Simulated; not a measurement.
# Zr: Eliashberg function

Zirconium (Zr), hexagonal, space group P6₃/mmc (No. 194), with a = 3.229 Å and c = 5.159 Å. Computed with PBE: phonons by linear response on 3 × 3 × 2 wavevectors.

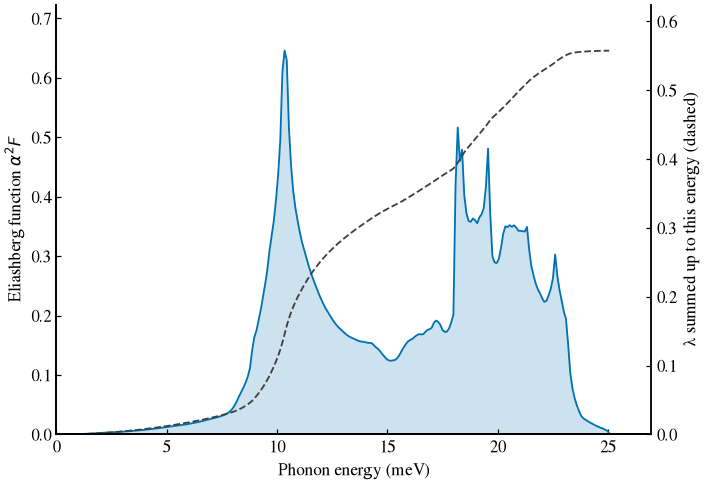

α²F counts the phonons at each energy, weighted by how strongly they scatter electrons at the Fermi level; λ is twice the integral of α²F(ω)/ω. The dashed line ends at λ = 0.56. Half of it comes from phonons under 12.8 meV. The logarithmic mean of the phonon energies, weighted by the coupling, is 13.2 meV. With μ* = 0.1 for the Coulomb repulsion the Allen–Dynes formula turns these numbers into a superconducting transition near 3 K, an estimate that depends strongly on λ and μ*. The measured transition lies at 0.61 K.

Run time: 6.4 min on 8 threads of Intel Xeon at 2.70GHz, shared host (DFPT phonons and electron-phonon coupling, PBE, Zr, 2 atoms, k-mesh 15×15×8, cutoff 789.1 eV, q-mesh 3×3×2).
